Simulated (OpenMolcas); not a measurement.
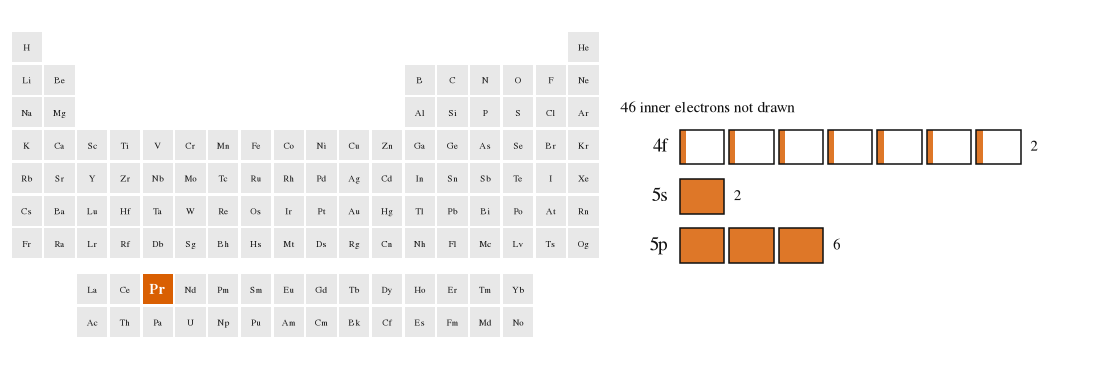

**Figure 1.** Left, the place of praseodymium in the periodic table; right, the outer shells of the leading configuration of the lowest level: a box for each of the 2l + 1 orbitals, shaded by the share of the shell that is filled, with the electron count at the right.

Multiconfigurational calculation for Pr³⁺ (part 1 of 2)

- system: Pr³⁺, among 8 point charges of −1 e at 3.04 Å, hexagonal bipyramid (D6h), axial distortion 1.17, whose field is part of the energies.
- method: state-averaged CASSCF, active space 2 electrons in the shell 4f, basis ANO-RCC-VDZP, DKH2 scalar Hamiltonian, spin-orbit coupling by RASSI with atomic mean-field integrals (OpenMolcas)

### Input file
```
&GATEWAY
Coord
1

Pr 0.0 0.0 0.0
Basis=ANO-RCC-VDZP
Group=XYZ
NoMove
AngMom=0.0 0.0 0.0
AMFI
XField
4 Angstrom 0
3.040000 0.000000 0.000000 -1.000000
1.520000 2.632717 0.000000 -1.000000
1.520000 -2.632717 0.000000 -1.000000
0.000000 0.000000 3.556800 -1.000000
&SEWARD
&RASSCF
FileOrb=start.orb
Symmetry=1
Spin=3
nActEl=2 0 0
Inactive=15 12
Ras2=0 7
CIRoot=21 21 1
SDav=21
CIMx=300
Iter=120 100
PrWF=0.3
OrbListing=Nothing
MaxOrb=0
>>> COPY $Project.JobIph JOB001
&RASSCF
FileOrb=start.orb
Symmetry=1
Spin=1
nActEl=2 0 0
Inactive=15 12
Ras2=0 7
CIRoot=28 28 1
SDav=28
CIMx=300
Iter=120 100
PrWF=0.3
OrbListing=Nothing
MaxOrb=0
CIOnly
>>> COPY $Project.JobIph JOB002
&RASSI
NrOfJobIphs=2 21 27
1 2 3 4 5 6 7 8 9 10 11 12 13 14 15 16 17 18 19 20 21
1 2 3 4 5 6 7 8 9 10 11 12 13 14 15 16 17 18 19 20 21 22 23 24 25 26 27
IphNames
JOB001
JOB002
EJob
SpinOrbit
DIPRint=1.0
SOCoupling=1000.0
Subsets=2
Property=9
'ANGMOM' 1 'ANGMOM' 2 'ANGMOM' 3 'MLTPL  1' 1 'MLTPL  1' 2 'MLTPL  1' 3
'AMFI' 1 'AMFI' 2 'AMFI' 3
SOProperty=3
'ANGMOM' 1 'ANGMOM' 2 'ANGMOM' 3
```

The file start.orb holds starting orbitals from an earlier step. A driver script formed the levels outside the program, from RASSI's spin-orbit matrix and the active-space energies, averaged over the components of each term or state.

Hardware: 1 CPU thread, shared host.

Run as:
```bash
OMP_NUM_THREADS=1 MOLCAS_MEM=2252 MOLCAS_PROJECT=a pymolcas a.inp > a.log  # once for each step of the input, in one work folder
```

### Output (extracts)
```
--- SEWARD ---
Basis set label: PR.ANO-RCC...7S6P4D2F1G.

      Electronic valence basis set:
      ------------------
      Associated Effective Charge  59.000000 au
      Associated Actual Charge     59.000000 au
      Nuclear Model: Point charge

      Shell  nPrim  nBasis  Cartesian Spherical Contaminant
         s      25       7        X
         p      22       6        X
         d      15       4                 X
         f      11       2                 X
         g       4       1                 X
                  Relativistic Douglas-Kroll-Hess integrals:
                    - DKH order of Hamiltonian: 2
                    - DKH order of Properties : 0
                  Atomic mean-field integrals
--- RASSCF ---
Wave function specifications:
      -----------------------------

      Number of closed shell electrons          54
      Number of electrons in active shells       2
      Max number of holes in RAS1 space          0
      Max nr of electrons in RAS3 space          0
      Number of inactive orbitals               27
      Number of active orbitals                  7
      Number of secondary orbitals              34
      Spin quantum number                      1.0
      State symmetry                             1
Orbital specifications:
      -----------------------

      Symmetry species                           1   2
                                                ag  au
      Frozen orbitals                            0   0
      Inactive orbitals                         15  12
      Active orbitals                            0   7
      RAS1 orbitals                              0   0
      RAS2 orbitals                              0   7
      RAS3 orbitals                              0   0
      Secondary orbitals                        21  13
      Deleted orbitals                           0   0
      Number of basis functions                 36  32
      Number of CSFs                            21
      Number of root(s) required                21
      Iter CI   SX   CI       RASSCF       Energy    max ROT     max BLB   max BLB  Level Ln srch  Step   QN
          iter iter root      energy       change     param      element    value   shift minimum  type update
 Nr of preliminary CI iterations:   1
      Total energies have been shifted. Add                -9000.00 au
        1   1    6    0  -232.42729219    0.00E+00  -8.20E-02   11  24 2 -1.80E-01*  0.28   0.00    SX    NO
        2   1    6    0  -232.47937583   -5.21E-02* -3.25E-02   14  27 1  5.64E-02*  0.49   0.00    SX    NO
        3   1    5    0  -232.48420474   -4.83E-03* -6.30E-03    9  25 2  1.37E-02*  0.43   0.00    SX    NO
        4   1    5    0  -232.48459548   -3.91E-04* -2.77E-03   14  27 1  4.29E-03*  0.45   0.00    SX    NO
        5   1    5    0  -232.48463241   -3.69E-05* -3.66E-04   11  21 2  1.47E-03*  0.44   0.87    QN   YES
        6   1    4    0  -232.48463614   -3.72E-06*  1.60E-04   11  21 2  4.28E-04*  0.45   1.25    QN   YES
        7   1    4    0  -232.48463638   -2.40E-07* -2.23E-05   11  15 2 -5.82E-05   0.45   1.05    QN   YES
        8   1    3    0  -232.48463638   -4.63E-09  -1.54E-05   11  15 2 -2.55E-05   0.45   1.50    QN   YES
      Convergence after  8 iterations
        9   1    3    0  -232.48463638   -1.04E-09  -1.54E-05   11  21 2 -4.46E-06   0.45   1.50    QN   YES
      Natural orbitals and occupation numbers for root  1
      sym 2:   0.016281   0.350410   0.633308  -0.000000   0.633308   0.350410   0.016281
      Natural orbitals and occupation numbers for root  2
      sym 2:   0.021276   0.021276   0.612664   0.366061   0.366061   0.612664   0.000000
      Natural orbitals and occupation numbers for root  3
      sym 2:   0.000000   0.609850   0.370836   0.019314   0.609850   0.370836   0.019314
::    RASSCF root number  1 Total energy:  -9232.51342814
::    RASSCF root number  2 Total energy:  -9232.51324654
::    RASSCF root number  3 Total energy:  -9232.51324654
::    RASSCF root number  4 Total energy:  -9232.51271602
::    RASSCF root number  5 Total energy:  -9232.51271602
::    RASSCF root number  6 Total energy:  -9232.51193739
::    RASSCF root number  7 Total energy:  -9232.51183814
::    RASSCF root number  8 Total energy:  -9232.51090865
::    RASSCF root number  9 Total energy:  -9232.51090865
::    RASSCF root number 10 Total energy:  -9232.51013486
::    RASSCF root number 11 Total energy:  -9232.51013486
::    RASSCF root number 12 Total energy:  -9232.48512641
::    RASSCF root number 13 Total energy:  -9232.48506337
::    RASSCF root number 14 Total energy:  -9232.48443302
::    RASSCF root number 15 Total energy:  -9232.48441273
::    RASSCF root number 16 Total energy:  -9232.48441273
::    RASSCF root number 17 Total energy:  -9232.48437143
::    RASSCF root number 18 Total energy:  -9232.48437143
::    RASSCF root number 19 Total energy:  -9232.38595267
::    RASSCF root number 20 Total energy:  -9232.38595267
::    RASSCF root number 21 Total energy:  -9232.38205173
--- RASSCF ---
Wave function specifications:
      -----------------------------

      Number of closed shell electrons          54
      Number of electrons in active shells       2
      Max number of holes in RAS1 space          0
      Max nr of electrons in RAS3 space          0
      Number of inactive orbitals               27
      Number of active orbitals                  7
      Number of secondary orbitals              34
      Spin quantum number                      0.0
      State symmetry                             1
Orbital specifications:
      -----------------------

      Symmetry species                           1   2
                                                ag  au
      Frozen orbitals                            0   0
      Inactive orbitals                         15  12
      Active orbitals                            0   7
      RAS1 orbitals                              0   0
      RAS2 orbitals                              0   7
      RAS3 orbitals                              0   0
      Secondary orbitals                        21  13
      Deleted orbitals                           0   0
      Number of basis functions                 36  32
      Number of CSFs                            28
      Number of root(s) required                28
      Iter CI   SX   CI       RASSCF       Energy    max ROT     max BLB   max BLB  Level Ln srch  Step   QN
          iter iter root      energy       change     param      element    value   shift minimum  type update
 Nr of preliminary CI iterations:   1
        1   1    0    0 -9232.42054654    0.00E+00   0.00E+00   14  27 2 -4.75E-03*  0.00   0.00    SX    NO
      Natural orbitals and occupation numbers for root  1
      sym 2:   0.101642   0.632909   0.014148   0.503456   0.014148   0.632909   0.100788
      Natural orbitals and occupation numbers for root  2
      sym 2:  -0.000000   0.533381   0.396110   0.070509   0.533381   0.396110   0.070509
      Natural orbitals and occupation numbers for root  3
      sym 2:  -0.000000   0.395328   0.533930   0.070742   0.395328   0.533930   0.070742
::    RASSCF root number  1 Total energy:  -9232.48164030
::    RASSCF root number  2 Total energy:  -9232.48144989
::    RASSCF root number  3 Total energy:  -9232.48144989
::    RASSCF root number  4 Total energy:  -9232.48098210
::    RASSCF root number  5 Total energy:  -9232.48098210
::    RASSCF root number  6 Total energy:  -9232.48054902
::    RASSCF root number  7 Total energy:  -9232.48040924
::    RASSCF root number  8 Total energy:  -9232.48027033
::    RASSCF root number  9 Total energy:  -9232.48027033
::    RASSCF root number 10 Total energy:  -9232.41669592
::    RASSCF root number 11 Total energy:  -9232.41669592
::    RASSCF root number 12 Total energy:  -9232.41549991
::    RASSCF root number 13 Total energy:  -9232.41549991
::    RASSCF root number 14 Total energy:  -9232.41447613
::    RASSCF root number 15 Total energy:  -9232.39783240
::    RASSCF root number 16 Total energy:  -9232.39770352
::    RASSCF root number 17 Total energy:  -9232.39770352
::    RASSCF root number 18 Total energy:  -9232.39729495
::    RASSCF root number 19 Total energy:  -9232.39729495
::    RASSCF root number 20 Total energy:  -9232.39656100
::    RASSCF root number 21 Total energy:  -9232.39652098
::    RASSCF root number 22 Total energy:  -9232.39533156
::    RASSCF root number 23 Total energy:  -9232.39533156
::    RASSCF root number 24 Total energy:  -9232.39350644
::    RASSCF root number 25 Total energy:  -9232.39350644
::    RASSCF root number 26 Total energy:  -9232.39081424
::    RASSCF root number 27 Total energy:  -9232.39081310
::    RASSCF root number 28 Total energy:  -9232.22821733
```

(Continued in part 2.) Outcome of the run: converged.

Time and hardware: the OpenMolcas run behind this took 13 s of wall time on one thread (processor not recorded).
